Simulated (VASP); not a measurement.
# Relaxation around a Br interstitial in Na₃BrO

A Br interstitial in Na₃BrO, a crystal with space group Pm3̄m: charge state −1, in a supercell of 61 atoms. The atoms were relaxed with PBEsol in VASP.

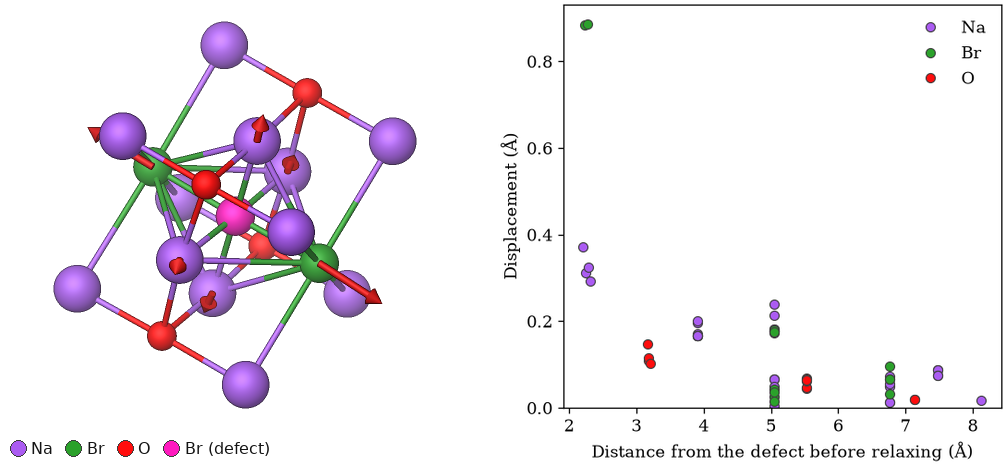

Left: the surroundings of the defect before relaxing, with arrows 2 times as long as the displacements. Right: how far each other atom moves.

The nearest neighbours of the Br atom are four Na and two Br. Their distance from it grows from 2.26 to 2.77 Å on average. The largest displacement of another atom is 0.89 Å; beyond 4.5 Å, half the shortest distance between a defect and its periodic image, no atom moves by more than 0.24 Å.

Measured cost: 5.3 min on 4 MPI ranks of AMD EPYC 7R43 (Zen 3), shared host (VASP, relaxation of atoms, PBEsol, Na36Br13O12, 61 atoms, charge -1, k-mesh 1×1×1, cutoff 400 eV).
